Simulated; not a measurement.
# TaHCl (quartet): the correlation ladder at distance Ta1–Cl2 = 4.251 Å, def2-SVP

How much of the correlation energy of TaHCl (quartet) does each wave-function method recover here?

The runs use an electronic-structure code, Gaussian basis; def2-SVP, core rule «outside noble gas», up to 9 orbitals frozen.

The runs, in order: UHF; CCSD(T) on ROHF; CCSD(T) on UHF; CISD; CCSDT(Q) on ROHF; CCSDT(Q) on UHF; CASSCF and MRCISD+Q, 5 electrons in 5 orbitals; CASSCF and NEVPT2, 5 electrons in 5 orbitals; CASSCF and NEVPT2, 13 electrons in 11 orbitals.

30 further runs of the same task are left out: 7 for a known fault of the program, 1 for a mislabelled method, 16 that didn't finish, 6 set aside as unsound or not needed.

## (1) What is computed

The geometry derives from a PBE0/def2-TZVP stationary point (not a proven minimum). One bond is set to the value named and the two fragments are kept rigid. No spin-orbit coupling is included. Elements past krypton take def2 core potentials.

3 atoms, charge 0, spin multiplicity 4.

Atoms are counted from 1 here; the program's logs count them from 0.

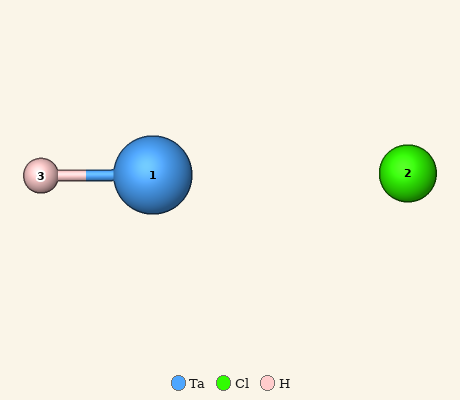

The structure; tantalum blue, chlorine green, hydrogen pink; atoms are numbered from 1 in the order of the file.

In the tables R marks a restricted open-shell determinant and U an unrestricted one; 'pair' is the active space of 5 electrons in 5 orbitals; 'valence' is the active space of 13 electrons in 11 orbitals; energies count from the table's Hartree-Fock row.

## (2) UHF

Input file in.yaml:

```yaml
crystal:
  periodic: [false, false, false]
  atoms:
    - {symbol: Ta, position_ang: [0.000000, 0.000000, 0.796167]}
    - {symbol: Cl, position_ang: [0.000000, 0.000000, -3.454833]}
    - {symbol: H, position_ang: [0.000000, 0.000000, 2.658667]}
basis:
  gaussian: {orbitals: def2-SVP}
magnetization: {spin_polarized: true, initial_magnetization: 3}
hamiltonian: {xc: hf}
output: {orbitals: {seedname: orbitals}}
```

Started as:

```bash
> dft run in.yaml --threads 1 --pin off --events-out ev --progress --plain --max-ram 2393MiB
```

Log, cut to the lines that bear on the results:

```text
Functional definition: HF
  name "HF"
  cite "Fock, Z. Phys. 61, 126 (1930) doi:10.1007/BF01340294"
  parent pbe
[...]
528 factors; integrals over basis functions are off by at most 1.3e-3 eV
[...]
mean field -14045.83980316 eV, -516.1750921538 hartree, gradient 7.0e-6 eV, S^2 4.769540; 22 other end points of the search recorded, 0 dependent functions left out
reference -14045.83980316 eV, -516.1750921538 hartree; 17, 14 occupied and 38, 41 virtual orbitals, 528 factors
Total energy: -14045.83980316 eV, -516.1750921538 hartree
```

Run time: 12 s. Hardware: 1 thread of Arm Neoverse V2, shared host.

From the report: ⟨S²⟩ of the determinant 4.770 (pure quartet: 3.75). The determinant is far from a pure spin state, so its energy mixes those of several spin states (harmless only where they are near-degenerate, as at dissociation).

## (3) CCSD(T) on ROHF

in.yaml, as its differences from that of step 2:

```diff
@@ -8,4 +8,3 @@
   gaussian: {orbitals: def2-SVP}
-magnetization: {spin_polarized: true, initial_magnetization: 3}
-hamiltonian: {xc: hf}
-output: {orbitals: {seedname: orbitals}}
+magnetization: {spin_polarized: false, initial_magnetization: 3}
+correlation: {method: ccsd_t, electrons: outside_noble_gas}
```

The command is unchanged.

Log, cut to the lines that bear on the results:

```text
Functional definition: HF
  name "HF"
  cite "Fock, Z. Phys. 61, 126 (1930) doi:10.1007/BF01340294"
  parent pbe
[...]
528 factors; integrals over basis functions are off by at most 1.3e-3 eV
[...]
mean field -14045.60218874 eV, -516.1663599849 hartree, gradient 3.0e-6 eV, S^2 3.750000; 53 other end points of the search recorded, 0 dependent functions left out
[...]
determinant -14045.60218874 eV, -516.1663599849 hartree, with singles and doubles -14051.40774089 eV, -516.3797100913 hartree
determinant -14045.50971490 eV, -516.1629616341 hartree, with singles and doubles -14051.38118620 eV, -516.3787342247 hartree
determinant -14045.35938253 eV, -516.1574370216 hartree, with singles and doubles -14051.20333503 eV, -516.3721983146 hartree
determinant -14045.26688586 eV, -516.1540378315 hartree, with singles and doubles -14051.14281624 eV, -516.3699742903 hartree
[...]
determinant -14044.74830499 eV, -516.1349803360 hartree, with singles and doubles -14051.08791109 eV, -516.3679565629 hartree
determinant -14044.74827977 eV, -516.1349794094 hartree, with singles and doubles -14051.08788344 eV, -516.3679555470 hartree
determinant -14044.71659643 eV, -516.1338150681 hartree, with singles and doubles -14051.23274843 eV, -516.3732792372 hartree
unrestricted determinant -14045.83980323 eV, -516.1750921566 hartree, S^2 4.7695
9 core orbitals not correlated: weight in the atoms' cores, before any rotation towards them, 0.999 or more for the frozen orbitals, at most 0.000 for the correlated occupied ones
reference -14045.50971490 eV, -516.1629616341 hartree; 8, 5 occupied and 38, 41 virtual orbitals, 528 factors
second order -5.05447657 eV of doubles, -0.01257623 eV of singles
cycle   1  -5.90671838 eV  change   -1.4e-6 eV  update   4.5e-6
perturbative correction -0.19321737 eV, -0.0071006073 hartree
Total energy: -14051.60965065 eV, -516.3871301383 hartree
```

It took 2.1 min on 1 thread of Arm Neoverse V2, shared host.

From the report: correlation -6.0999 eV; T1 0.044; largest double amplitude 0.18.

## (4) CCSD(T) on UHF

in.yaml, as its differences from that of step 3:

```diff
@@ -8,3 +8,3 @@
   gaussian: {orbitals: def2-SVP}
-magnetization: {spin_polarized: false, initial_magnetization: 3}
+magnetization: {spin_polarized: true, initial_magnetization: 3}
 correlation: {method: ccsd_t, electrons: outside_noble_gas}
```

The command is unchanged.

Log, cut to the lines that bear on the results:

```text
Functional definition: HF
  name "HF"
  cite "Fock, Z. Phys. 61, 126 (1930) doi:10.1007/BF01340294"
  parent pbe
[...]
528 factors; integrals over basis functions are off by at most 1.3e-3 eV
[...]
mean field -14045.83980323 eV, -516.1750921566 hartree, gradient 3.1e-10 eV, S^2 4.769540; 46 other end points of the search recorded, 0 dependent functions left out
determinant -14045.83980323 eV, -516.1750921566 hartree, with singles and doubles -14051.26536187 eV, -516.3744777589 hartree
determinant -14045.83979078 eV, -516.1750916990 hartree, with singles and doubles -14051.26534841 eV, -516.3744772642 hartree
determinant -14045.83977834 eV, -516.1750912419 hartree, with singles and doubles -14051.26533226 eV, -516.3744766710 hartree
determinant -14045.80647555 eV, -516.1738673870 hartree, with singles and doubles -14051.24003183 eV, -516.3735468971 hartree
[...]
determinant -14045.07272083 eV, -516.1469023981 hartree, with singles and doubles -14051.14524382 eV, -516.3700635020 hartree
determinant -14045.07084316 eV, -516.1468333950 hartree, with singles and doubles -14051.14371621 eV, -516.3700073635 hartree
determinant -14045.06984128 eV, -516.1467965768 hartree, with singles and doubles -14051.14126752 eV, -516.3699173756 hartree
9 core orbitals not correlated: weight in the atoms' cores, before any rotation towards them, 0.999 or more for the frozen orbitals, at most 0.000 for the correlated occupied ones
reference -14045.76110300 eV, -516.1721999763 hartree; 8, 5 occupied and 38, 41 virtual orbitals, 528 factors
second order -4.97844953 eV of doubles, -0.00000000 eV of singles
cycle   1  -5.75154440 eV  change   -1.3e-7 eV  update   2.5e-5
cycle   2  -5.75153959 eV  change    4.8e-6 eV  update   1.1e-5
perturbative correction -0.17039098 eV, -0.0062617529 hartree
Total energy: -14051.68303357 eV, -516.3898269107 hartree
```

Wall time 98 s (1 thread of Arm Neoverse V2, shared host).

From the report: ⟨S²⟩ of the determinant 3.807 (pure quartet: 3.75); correlation -5.9219 eV; T1 0.049; largest double amplitude 0.09.

## (5) CISD

in.yaml, as its differences from that of step 4:

```diff
@@ -8,3 +8,3 @@
   gaussian: {orbitals: def2-SVP}
-magnetization: {spin_polarized: true, initial_magnetization: 3}
-correlation: {method: ccsd_t, electrons: outside_noble_gas}
+magnetization: {spin_polarized: false, initial_magnetization: 3}
+correlation: {active_space: {ras: {orbitals: [5, 3, 38], electrons: 13, max_holes: 2, max_particles: 2}, fixed_orbitals: true}}
```

Same command.

Log, cut to the lines that bear on the results:

```text
Functional definition: HF
  name "HF"
  cite "Fock, Z. Phys. 61, 126 (1930) doi:10.1007/BF01340294"
  parent pbe
[...]
528 factors; integrals over basis functions are off by at most 1.3e-3 eV
[...]
mean field -14045.60218874 eV, -516.1663599849 hartree, gradient 3.0e-6 eV, S^2 3.750000; 29 other end points of the search recorded, 0 dependent functions left out
reference -14045.60218874 eV, -516.1663599849 hartree; 17, 14 occupied and 38, 41 virtual orbitals, 528 factors
state -14050.94896590 eV, -516.3628504215 hartree
Total energy: -14050.94896590 eV, -516.3628504215 hartree
```

Run time: 41 s. Hardware: 1 thread of Arm Neoverse V2, shared host.

From the report: 240,646 determinants.

## (6) CCSDT(Q) on ROHF

in.yaml, as its differences from that of step 5:

```diff
@@ -9,2 +9,2 @@
 magnetization: {spin_polarized: false, initial_magnetization: 3}
-correlation: {active_space: {ras: {orbitals: [5, 3, 38], electrons: 13, max_holes: 2, max_particles: 2}, fixed_orbitals: true}}
+correlation: {method: ccsdt_q, electrons: outside_noble_gas}
```

The command is unchanged.

Log, cut to the lines that bear on the results:

```text
Functional definition: HF
  name "HF"
  cite "Fock, Z. Phys. 61, 126 (1930) doi:10.1007/BF01340294"
  parent pbe
[...]
929 factors; integrals over basis functions are off by at most 2.0e-7 eV
[...]
mean field -14045.60223506 eV, -516.1663616874 hartree, gradient 3.1e-6 eV, S^2 3.750000; 52 other end points of the search recorded, 0 dependent functions left out
[...]
determinant -14045.60223506 eV, -516.1663616874 hartree, with singles and doubles -14051.40782327 eV, -516.3797131188 hartree
determinant -14045.50975842 eV, -516.1629632334 hartree, with singles and doubles -14051.38126574 eV, -516.3787371476 hartree
determinant -14045.35943552 eV, -516.1574389689 hartree, with singles and doubles -14051.20342268 eV, -516.3722015359 hartree
determinant -14045.26693793 eV, -516.1540397452 hartree, with singles and doubles -14051.14290561 eV, -516.3699775746 hartree
[...]
determinant -14044.74837024 eV, -516.1349827340 hartree, with singles and doubles -14051.08802162 eV, -516.3679606250 hartree
determinant -14044.74834872 eV, -516.1349819431 hartree, with singles and doubles -14051.08800440 eV, -516.3679599923 hartree
determinant -14044.71667706 eV, -516.1338180312 hartree, with singles and doubles -14051.23285165 eV, -516.3732830305 hartree
[...]
unrestricted determinant -14045.83989607 eV, -516.1750955685 hartree, S^2 4.7695
9 core orbitals not correlated: weight in the atoms' cores, before any rotation towards them, 0.999 or more for the frozen orbitals, at most 0.000 for the correlated occupied ones
reference -14045.50975842 eV, -516.1629632334 hartree; 8, 5 occupied and 38, 41 virtual orbitals, 929 factors
second order -5.05451921 eV of doubles, -0.01257632 eV of singles
cycle   1  -5.54401077 eV  change   -4.8e-1 eV  update   1.1e-1
[...]
cycle  75  -6.16770159 eV  change   -9.8e-8 eV  update   1.6e-6
perturbative correction -0.05512136 eV, -0.0020256725 hartree
Total energy: -14051.73258136 eV, -516.3916477587 hartree
```

Run time: 5 min. Hardware: 1 thread of Arm Neoverse V2, shared host; peak memory 1.3 GiB.

From the report: correlation -6.2228 eV; T1 0.065; largest double amplitude 0.27.

## (7) CCSDT(Q) on UHF

in.yaml, as its differences from that of step 6:

```diff
@@ -8,3 +8,3 @@
   gaussian: {orbitals: def2-SVP}
-magnetization: {spin_polarized: false, initial_magnetization: 3}
+magnetization: {spin_polarized: true, initial_magnetization: 3}
 correlation: {method: ccsdt_q, electrons: outside_noble_gas}
```

The command is unchanged.

Log, cut to the lines that bear on the results:

```text
Functional definition: HF
  name "HF"
  cite "Fock, Z. Phys. 61, 126 (1930) doi:10.1007/BF01340294"
  parent pbe
[...]
929 factors; integrals over basis functions are off by at most 2.0e-7 eV
[...]
mean field -14045.83989607 eV, -516.1750955685 hartree, gradient 3.2e-10 eV, S^2 4.769539; 45 other end points of the search recorded, 0 dependent functions left out
determinant -14045.83989607 eV, -516.1750955685 hartree, with singles and doubles -14051.26546137 eV, -516.3744814154 hartree
determinant -14045.83988362 eV, -516.1750951109 hartree, with singles and doubles -14051.26544785 eV, -516.3744809187 hartree
determinant -14045.83987119 eV, -516.1750946539 hartree, with singles and doubles -14051.26543205 eV, -516.3744803380 hartree
determinant -14045.80656694 eV, -516.1738707454 hartree, with singles and doubles -14051.24012338 eV, -516.3735502614 hartree
[...]
determinant -14045.07279297 eV, -516.1469050493 hartree, with singles and doubles -14051.14536339 eV, -516.3700678962 hartree
determinant -14045.07091968 eV, -516.1468362073 hartree, with singles and doubles -14051.14383925 eV, -516.3700118852 hartree
determinant -14045.06991736 eV, -516.1467993727 hartree, with singles and doubles -14051.14139092 eV, -516.3699219106 hartree
[...]
9 core orbitals not correlated: weight in the atoms' cores, before any rotation towards them, 0.999 or more for the frozen orbitals, at most 0.000 for the correlated occupied ones
reference -14045.76115454 eV, -516.1722018704 hartree; 8, 5 occupied and 38, 41 virtual orbitals, 929 factors
second order -4.97843612 eV of doubles, -0.00000000 eV of singles
cycle   1  -5.44392170 eV  change   -4.7e-1 eV  update   9.7e-2
[...]
cycle   3  -5.98400657 eV  change   -7.6e-8 eV  update   4.7e-7
perturbative correction -0.07469335 eV, -0.0027449301 hartree
Total energy: -14051.81985446 eV, -516.3948549857 hartree
```

Wall time 10 min (1 thread of Arm Neoverse V2, shared host); peak memory 1.2 GiB.

From the report: ⟨S²⟩ of the determinant 3.807 (pure quartet: 3.75); correlation -6.0587 eV; T1 0.080; largest double amplitude 0.17.

(Continued in part 2 of 2.)
